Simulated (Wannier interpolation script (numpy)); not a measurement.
# Anomalous Hall conductivity of GaFe₃ from two sets of Wannier functions

GaFe₃ in the cubic space group Fm3̄m; a = 5.783 Å. One run (PBE with spin–orbit coupling in the unnamed code) was turned into two sets of Wannier functions: one by projecting on atomic orbitals, one whose spread was then minimised. The physics shouldn't depend on this choice, so the difference hints at the error of the interpolation and of the sums, which run over 96 × 96 × 96 and 64 × 64 × 64 points. Counted along the magnetisation, which points along a cube edge, with Fermi occupations at 300 K.

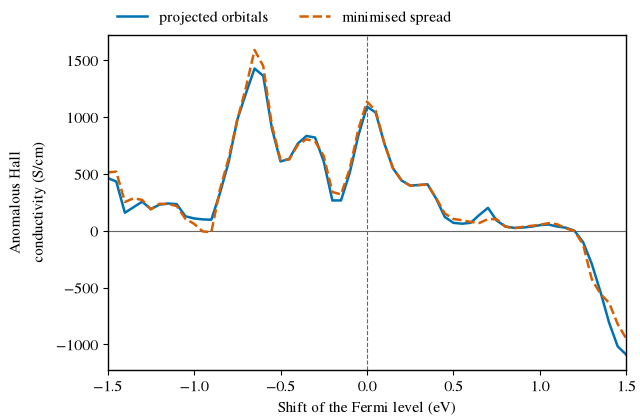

At the Fermi level the anomalous Hall conductivity is 1090 with the projected orbitals and 1140 S/cm with the minimised spread. Over the range shown the curves lie at most 196 S/cm apart, at +1.45 eV, or 12 % of the largest value. Only the intrinsic part is computed, which comes from the bands of the perfect crystal; scattering at impurities adds to it in experiment.

Wall times of the underlying runs (Wannier interpolation script, PBE, spin-orbit, GaFe3, 4 atoms, k-mesh 4×4×4, cutoff 860 eV), all on 16 threads of Arm Neoverse N1, shared host:

| run | wall time |
| --- | --- |
| sums over meshes up to 96×96×96 | 5.7 min |
| sums over meshes up to 28×28×28 | 37 s |

Each time is that of one step. Some steps read the files of earlier runs, which need not all be listed here.
